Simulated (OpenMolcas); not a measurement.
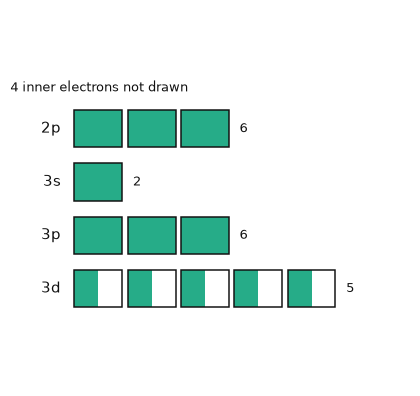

Figure 1. The outer shells of the leading configuration of the lowest level: a box for each of the 2l + 1 orbitals, shaded by the share of the shell that is filled, with the electron count at the right.

**Co⁴⁺: multiconfigurational calculation (part 1 of 2)**

- system: Co⁴⁺, among 6 point charges of −2.2 e at 2.11 Å, trigonal prism (D3h), axial distortion 0.88, whose field is part of the energies.
- method: state-averaged CASSCF, active space 5 electrons in the shell 3d, basis ANO-RCC-VDZP, DKH2 scalar Hamiltonian, spin-orbit coupling by RASSI with atomic mean-field integrals (OpenMolcas)

**The input**
```
&GATEWAY
Coord
1

Co 0.0 0.0 0.0
Basis=ANO-RCC-VDZP
Group=NoSym
NoMove
AngMom=0.0 0.0 0.0
AMFI
XField
6 Angstrom 0
1.444609 0.000000 1.537922 -2.200000
-0.722305 1.251068 1.537922 -2.200000
-0.722305 -1.251068 1.537922 -2.200000
1.444609 0.000000 -1.537922 -2.200000
-0.722305 1.251068 -1.537922 -2.200000
-0.722305 -1.251068 -1.537922 -2.200000
&SEWARD
&RASSCF
FileOrb=start.orb
Symmetry=1
Spin=6
nActEl=5 0 0
Inactive=9
Ras2=5
CIRoot=1 1 1
SDav=1
CIMx=300
Iter=120 100
PrWF=0.3
OrbListing=Nothing
MaxOrb=0
>>> COPY $Project.JobIph JOB001
&RASSCF
FileOrb=start.orb
Symmetry=1
Spin=4
nActEl=5 0 0
Inactive=9
Ras2=5
CIRoot=24 24 1
SDav=24
CIMx=300
Iter=120 100
PrWF=0.3
OrbListing=Nothing
MaxOrb=0
>>> COPY $Project.JobIph JOB002
&RASSCF
FileOrb=start.orb
Symmetry=1
Spin=2
nActEl=5 0 0
Inactive=9
Ras2=5
CIRoot=75 75 1
SDav=75
CIMx=300
Iter=120 100
PrWF=0.3
OrbListing=Nothing
MaxOrb=0
>>> COPY $Project.JobIph JOB003
&RASSI
NrOfJobIphs=3 1 24 75
1
1 2 3 4 5 6 7 8 9 10 11 12 13 14 15 16 17 18 19 20 21 22 23 24
1 2 3 4 5 6 7 8 9 10 11 12 13 14 15 16 17 18 19 20 21 22 23 24 25 26 27
28 29 30 31 32 33 34 35 36 37 38 39 40 41 42 43 44 45 46 47 48 49 50 51
52 53 54 55 56 57 58 59 60 61 62 63 64 65 66 67 68 69 70 71 72 73 74 75
IphNames
JOB001
JOB002
JOB003
EJob
SpinOrbit
DIPRint=1.0
SOCoupling=1000.0
Subsets=2
Property=9
'ANGMOM' 1 'ANGMOM' 2 'ANGMOM' 3 'MLTPL  1' 1 'MLTPL  1' 2 'MLTPL  1' 3
'AMFI' 1 'AMFI' 2 'AMFI' 3
SOProperty=3
'ANGMOM' 1 'ANGMOM' 2 'ANGMOM' 3
```

The file start.orb holds starting orbitals from an earlier step. A driver script formed the levels outside the program, from RASSI's spin-orbit matrix and the active-space energies, averaged over the components of each term or state.

Command:
```bash
OMP_NUM_THREADS=1 MOLCAS_MEM=1689 MOLCAS_PROJECT=a pymolcas a.inp > a.log  # once for each step of the input, in one work folder
```

**Output (extracts)**
```
--- SEWARD ---
Basis set label: CO.ANO-RCC...5S4P2D1F.

      Electronic valence basis set:
      ------------------
      Associated Effective Charge  27.000000 au
      Associated Actual Charge     27.000000 au
      Nuclear Model: Point charge

      Shell  nPrim  nBasis  Cartesian Spherical Contaminant
         s      21       5        X
         p      15       4        X
         d      10       2                 X
         f       6       1                 X
                  Relativistic Douglas-Kroll-Hess integrals:
                    - DKH order of Hamiltonian: 2
                    - DKH order of Properties : 0
                  Atomic mean-field integrals
--- RASSCF ---
Wave function specifications:
      -----------------------------

      Number of closed shell electrons          18
      Number of electrons in active shells       5
      Max number of holes in RAS1 space          0
      Max nr of electrons in RAS3 space          0
      Number of inactive orbitals                9
      Number of active orbitals                  5
      Number of secondary orbitals              20
      Spin quantum number                      2.5
      State symmetry                             1
Orbital specifications:
      -----------------------

      Symmetry species                           1
                                                 a
      Frozen orbitals                            0
      Inactive orbitals                          9
      Active orbitals                            5
      RAS1 orbitals                              0
      RAS2 orbitals                              5
      RAS3 orbitals                              0
      Secondary orbitals                        20
      Deleted orbitals                           0
      Number of basis functions                 34
      Number of CSFs                             1
      Number of root(s) required                 1
      Iter CI   SX   CI       RASSCF       Energy    max ROT     max BLB   max BLB  Level Ln srch  Step   QN
          iter iter root      energy       change     param      element    value   shift minimum  type update
 Nr of preliminary CI iterations:   1
      Total energies have been shifted. Add                -1000.00 au
        1   1    7    1  -400.51025445    0.00E+00  -2.24E-01*   9  22 1 -7.43E-01*  0.00   0.00    SX    NO
        2   1    7    1  -401.25033380   -7.40E-01*  2.73E-02    8  21 1  3.25E-01*  0.19   0.00    SX    NO
        3   1    7    1  -401.27709972   -2.68E-02* -2.08E-02    9  22 1 -4.34E-02*  0.08   0.00    SX    NO
        4   1    7    1  -401.27962239   -2.52E-03* -8.26E-03    8  21 1  3.28E-02*  0.13   0.00    SX    NO
        5   1    6    1  -401.28015055   -5.28E-04* -2.67E-03    9  22 1 -1.35E-02*  0.10   0.69    QN   YES
        6   1    5    1  -401.28028797   -1.37E-04*  6.30E-04   12  16 1 -2.99E-04*  0.11   1.00    QN   YES
        7   1    5    1  -401.28028805   -7.50E-08*  2.58E-04   12  16 1  2.28E-04*  0.11   0.59    LS   YES
        8   1    4    1  -401.28028812   -6.89E-08* -1.39E-05    8  21 1  4.41E-05   0.11   1.00    QN   YES
        9   1    3    1  -401.28028812   -4.36E-09  -4.58E-06    8  10 1 -1.12E-05   0.11   1.16    QN   YES
      Convergence after  9 iterations
       10   1    3    1  -401.28028812   -1.63E-10  -4.58E-06    8  10 1 -2.24E-06   0.11   1.16    QN   YES
      Natural orbitals and occupation numbers for root  1
      sym 1:   1.000000   1.000000   1.000000   1.000000   1.000000
::    RASSCF root number  1 Total energy:  -1401.28028812
--- RASSCF ---
Wave function specifications:
      -----------------------------

      Number of closed shell electrons          18
      Number of electrons in active shells       5
      Max number of holes in RAS1 space          0
      Max nr of electrons in RAS3 space          0
      Number of inactive orbitals                9
      Number of active orbitals                  5
      Number of secondary orbitals              20
      Spin quantum number                      1.5
      State symmetry                             1
Orbital specifications:
      -----------------------

      Symmetry species                           1
                                                 a
      Frozen orbitals                            0
      Inactive orbitals                          9
      Active orbitals                            5
      RAS1 orbitals                              0
      RAS2 orbitals                              5
      RAS3 orbitals                              0
      Secondary orbitals                        20
      Deleted orbitals                           0
      Number of basis functions                 34
      Number of CSFs                            24
      Number of root(s) required                24
      Iter CI   SX   CI       RASSCF       Energy    max ROT     max BLB   max BLB  Level Ln srch  Step   QN
          iter iter root      energy       change     param      element    value   shift minimum  type update
 Nr of preliminary CI iterations:   1
      Total energies have been shifted. Add                -1000.00 au
        1   1    7    0  -401.03511230    0.00E+00  -1.35E-02   12  25 1 -2.53E-02*  0.11   0.00    SX    NO
        2   1    6    0  -401.03629858   -1.19E-03* -3.91E-03    9  22 1 -1.96E-02*  0.08   0.00    SX    NO
        3   1    6    0  -401.03643867   -1.40E-04*  2.19E-03    9  22 1  6.67E-03*  0.09   0.00    SX    NO
        4   1    6    0  -401.03646824   -2.96E-05*  9.82E-04    9  22 1 -3.48E-03*  0.09   0.00    SX    NO
        5   1    6    0  -401.03647471   -6.47E-06* -3.19E-04    9  22 1  1.60E-03*  0.09   0.68    QN   YES
        6   1    4    0  -401.03647657   -1.86E-06*  1.85E-05   12  16 1  8.68E-06   0.09   1.00    QN   YES
        7   1    4    0  -401.03647657   -1.04E-10  -6.96E-06   12  16 1 -5.28E-06   0.09   0.66    QN   YES
      Convergence after  7 iterations
        8   1    4    0  -401.03647657   -4.23E-11  -6.96E-06    8  20 1 -2.61E-07   0.09   0.66    QN   YES
      Natural orbitals and occupation numbers for root  1
      sym 1:   1.200009   0.799991   1.000000   0.799991   1.200009
      Natural orbitals and occupation numbers for root  2
      sym 1:   1.200014   0.799986   1.000000   0.799986   1.200014
      Natural orbitals and occupation numbers for root  3
      sym 1:   1.000000   1.000000   0.773026   1.000000   1.226974
::    RASSCF root number  1 Total energy:  -1401.09380732
::    RASSCF root number  2 Total energy:  -1401.09380550
::    RASSCF root number  3 Total energy:  -1401.09051911
::    RASSCF root number  4 Total energy:  -1401.09051911
::    RASSCF root number  5 Total energy:  -1401.08939926
::    RASSCF root number  6 Total energy:  -1401.08939926
::    RASSCF root number  7 Total energy:  -1401.08893379
::    RASSCF root number  8 Total energy:  -1401.08893379
::    RASSCF root number  9 Total energy:  -1401.08684087
::    RASSCF root number 10 Total energy:  -1401.06828240
::    RASSCF root number 11 Total energy:  -1401.06828239
::    RASSCF root number 12 Total energy:  -1401.05920942
::    RASSCF root number 13 Total energy:  -1401.04470449
::    RASSCF root number 14 Total energy:  -1401.04470449
::    RASSCF root number 15 Total energy:  -1401.04343629
::    RASSCF root number 16 Total energy:  -1401.03399469
::    RASSCF root number 17 Total energy:  -1401.03399468
::    RASSCF root number 18 Total energy:  -1400.95670522
::    RASSCF root number 19 Total energy:  -1400.95241551
::    RASSCF root number 20 Total energy:  -1400.95241356
::    RASSCF root number 21 Total energy:  -1400.95232585
::    RASSCF root number 22 Total energy:  -1400.95232585
::    RASSCF root number 23 Total energy:  -1400.95024243
::    RASSCF root number 24 Total energy:  -1400.95024243
--- RASSCF ---
Wave function specifications:
      -----------------------------

      Number of closed shell electrons          18
      Number of electrons in active shells       5
      Max number of holes in RAS1 space          0
      Max nr of electrons in RAS3 space          0
      Number of inactive orbitals                9
      Number of active orbitals                  5
      Number of secondary orbitals              20
      Spin quantum number                      0.5
      State symmetry                             1
Orbital specifications:
      -----------------------

      Symmetry species                           1
                                                 a
      Frozen orbitals                            0
      Inactive orbitals                          9
      Active orbitals                            5
      RAS1 orbitals                              0
      RAS2 orbitals                              5
      RAS3 orbitals                              0
      Secondary orbitals                        20
      Deleted orbitals                           0
      Number of basis functions                 34
      Number of CSFs                            75
      Number of root(s) required                75
      Iter CI   SX   CI       RASSCF       Energy    max ROT     max BLB   max BLB  Level Ln srch  Step   QN
          iter iter root      energy       change     param      element    value   shift minimum  type update
 Nr of preliminary CI iterations:   1
      Total energies have been shifted. Add                -1000.00 au
        1   1    6    0  -400.89101469    0.00E+00  -8.17E-03   10  23 1 -1.51E-02*  0.08   0.00    SX    NO
        2   1    6    0  -400.89144694   -4.32E-04*  2.49E-03    9  22 1 -1.21E-02*  0.07   0.00    SX    NO
        3   1    6    0  -400.89150048   -5.35E-05* -1.39E-03    9  22 1  4.24E-03*  0.08   0.00    SX    NO
        4   1    6    0  -400.89151215   -1.17E-05* -6.39E-04    9  22 1 -2.24E-03*  0.07   0.00    SX    NO
        5   1    5    0  -400.89151481   -2.65E-06* -2.10E-04    9  22 1  1.05E-03*  0.07   0.68    QN   YES
        6   1    3    0  -400.89151560   -7.96E-07*  2.81E-06   10  23 1 -1.54E-06   0.07   1.00    QN   YES
        7   1    3    0  -400.89151560   -9.32E-12  -9.91E-07   12  16 1 -6.79E-07   0.07   0.74    QN   YES
      Convergence after  7 iterations
        8   1    3    0  -400.89151560   -2.05E-12  -9.91E-07    7  21 1 -6.26E-08   0.07   0.74    QN   YES
      Natural orbitals and occupation numbers for root  1
      sym 1:   1.312442   0.728536   1.230092   1.000079   0.728850
      Natural orbitals and occupation numbers for root  2
      sym 1:   1.312442   0.728851   1.230092   1.000079   0.728536
      Natural orbitals and occupation numbers for root  3
      sym 1:   1.130192   0.807087   1.125444   1.130191   0.807086
::    RASSCF root number  1 Total energy:  -1401.00994871
::    RASSCF root number  2 Total energy:  -1401.00994871
::    RASSCF root number  3 Total energy:  -1401.00958701
::    RASSCF root number  4 Total energy:  -1401.00958105
::    RASSCF root number  5 Total energy:  -1401.00907207
::    RASSCF root number  6 Total energy:  -1401.00907206
::    RASSCF root number  7 Total energy:  -1401.00865309
::    RASSCF root number  8 Total energy:  -1401.00790119
::    RASSCF root number  9 Total energy:  -1401.00790119
::    RASSCF root number 10 Total energy:  -1401.00645994
::    RASSCF root number 11 Total energy:  -1401.00645994
::    RASSCF root number 12 Total energy:  -1401.00619551
::    RASSCF root number 13 Total energy:  -1401.00619551
::    RASSCF root number 14 Total energy:  -1400.97844969
::    RASSCF root number 15 Total energy:  -1400.97844969
::    RASSCF root number 16 Total energy:  -1400.97162622
::    RASSCF root number 17 Total energy:  -1400.97161710
::    RASSCF root number 18 Total energy:  -1400.97129205
::    RASSCF root number 19 Total energy:  -1400.97129205
::    RASSCF root number 20 Total energy:  -1400.96927224
::    RASSCF root number 21 Total energy:  -1400.96655912
::    RASSCF root number 22 Total energy:  -1400.96577738
::    RASSCF root number 23 Total energy:  -1400.96577737
::    RASSCF root number 24 Total energy:  -1400.95797580
::    RASSCF root number 25 Total energy:  -1400.95797580
::    RASSCF root number 26 Total energy:  -1400.95590728
::    RASSCF root number 27 Total energy:  -1400.95590728
::    RASSCF root number 28 Total energy:  -1400.95573525
::    RASSCF root number 29 Total energy:  -1400.95573145
::    RASSCF root number 30 Total energy:  -1400.95513452
```

(Continued in part 2.) Outcome of the run: converged.

Timing: the OpenMolcas run behind this took 26 s on one thread of Arm Neoverse V1. The host was shared, so the time is rough.
